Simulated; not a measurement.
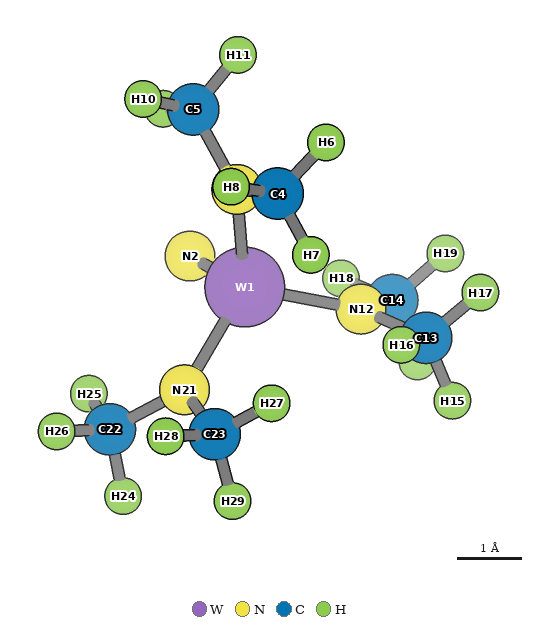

Fig. 1: The input geometry (ball-and-stick view, seen at a tilt; atoms are numbered from 1 in the order of the input). Sticks mark near contacts. Bond lengths as drawn: C–H 1.10 to 1.12 Å, C–N 1.45 Å and N–W 1.69 to 1.98 Å.

Single-point calculation of C$_{6}$H$_{18}$N$_{4}$W

C$_{6}$H$_{18}$N$_{4}$W (WN(NMe2)3), computed with RKS PBE-D4/def2-SVP.

The geometry comes from this level: PBE-D4/def2-SVP.

**Input**
```yaml
crystal:
  periodic: [false, false, false]
  atoms:
    - {symbol: W, position_ang: [-0.092303, 0.060163, 0.654751]}
    - {symbol: N, position_ang: [-0.321254, 0.209019, 2.321828]}
    - {symbol: N, position_ang: [1.876755, -0.047332, 0.436297]}
    - {symbol: C, position_ang: [2.449105, -0.178066, -0.893681]}
    - {symbol: C, position_ang: [2.892104, -0.013881, 1.476113]}
    - {symbol: H, position_ang: [3.129639, 0.673449, -1.135929]}
    - {symbol: H, position_ang: [1.662505, -0.199901, -1.678432]}
    - {symbol: H, position_ang: [3.043046, -1.117909, -0.998180]}
    - {symbol: H, position_ang: [2.418082, 0.088180, 2.468909]}
    - {symbol: H, position_ang: [3.507417, -0.945858, 1.470400]}
    - {symbol: H, position_ang: [3.594493, 0.841573, 1.327907]}
    - {symbol: N, position_ang: [-0.900520, 1.704159, -0.108014]}
    - {symbol: C, position_ang: [-0.890024, 1.912211, -1.546818]}
    - {symbol: C, position_ang: [-1.537941, 2.798503, 0.605512]}
    - {symbol: H, position_ang: [-1.923867, 2.007821, -1.957870]}
    - {symbol: H, position_ang: [-0.404657, 1.066590, -2.080034]}
    - {symbol: H, position_ang: [-0.334196, 2.839215, -1.827248]}
    - {symbol: H, position_ang: [-1.526978, 2.602805, 1.692848]}
    - {symbol: H, position_ang: [-1.013909, 3.765833, 0.413502]}
    - {symbol: H, position_ang: [-2.597592, 2.931326, 0.278855]}
    - {symbol: N, position_ang: [-1.048438, -1.610276, 0.172267]}
    - {symbol: C, position_ang: [-1.778274, -2.506256, 1.054309]}
    - {symbol: C, position_ang: [-1.063689, -2.059003, -1.210438]}
    - {symbol: H, position_ang: [-2.848188, -2.594363, 0.746564]}
    - {symbol: H, position_ang: [-1.741013, -2.132767, 2.093326]}
    - {symbol: H, position_ang: [-1.346300, -3.535759, 1.031338]}
    - {symbol: H, position_ang: [-0.500485, -1.366623, -1.873108]}
    - {symbol: H, position_ang: [-0.599955, -3.068749, -1.322464]}
    - {symbol: H, position_ang: [-2.103563, -2.124125, -1.612520]}
basis:
  gaussian: {orbitals: def2-SVP, initial_orbitals: start.molden}
hamiltonian: {xc: pbe, dispersion: d4}
output: {orbitals: {seedname: orbitals}}
```

Launch command:
```bash
dft run in.yaml --threads 2 --pin off --events-out ev --progress --plain --max-ram 20480MiB --backend cuda --devices 0, --max-vram 18GiB
```

**The program's output**
```
Functional definition: PBE
  name "PBE"
  cite "Perdew, Burke & Ernzerhof, Phys. Rev. Lett. 77, 3865 (1996) doi:10.1103/PhysRevLett.77.3865"
  parent pbe
  parameter kappa = 0.804
  parameter beta = 0.06672455060314922
  exchange = pbe_x(kappa = kappa, mu = beta*pi^2/3)
  correlation = pbe_c(beta = beta)
2987 factors; their error is unknown
mean field evaluation 1: about -14279.7689 eV, gradient 4.8e-1 eV
mean field evaluation 2: about -14279.6064 eV, gradient 1.7e-3 eV
mean field evaluation 4: about -14279.6064 eV, gradient 2.6e-5 eV
mean field evaluation 8: about -14275.8508 eV, gradient 4.4e1 eV
mean field evaluation 16: about -14279.7575 eV, gradient 2.9e-1 eV
mean field -14279.60636234 eV, -524.7658547512 hartree, gradient 2.6e-5 eV, S^2 0.000000; 1 other end points of the search recorded, 0 dependent functions left out
reference -14279.60642742 eV, -524.7658571427 hartree; 48, 48 occupied and 214, 214 virtual orbitals, 2987 factors
Total energy: -14280.45655518 eV, -524.7970987617 hartree
```

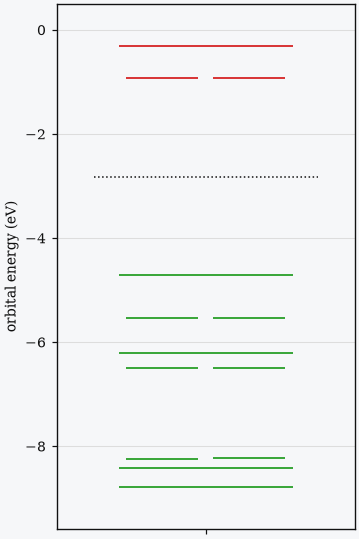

Fig. 2: Orbital energies near the frontier; the dotted line parts filled from empty levels, and levels within 0.02 eV of each other stand side by side. Highest filled −4.71 eV, lowest empty −0.93 eV, 3.78 eV apart.

**Summary**

- outcome: converged
- total energy: −14280.4566 eV
- mean-field energy: −14279.6064 eV
- dispersion energy: −0.8501 eV
- SCF solution under orbital rotations: stable
- HOMO: −4.71 eV
- LUMO: −0.93 eV
- hardware: 2 CPU threads and a GPU, shared host
- wall time: 2.3 s (CPU time 3.4 s)
- peak memory: 0.92 GiB

Hardware used: one NVIDIA H100 GPU, with 2 threads of AMD EPYC 7R13. The machine and GPU were shared with other jobs. The program was a development build.
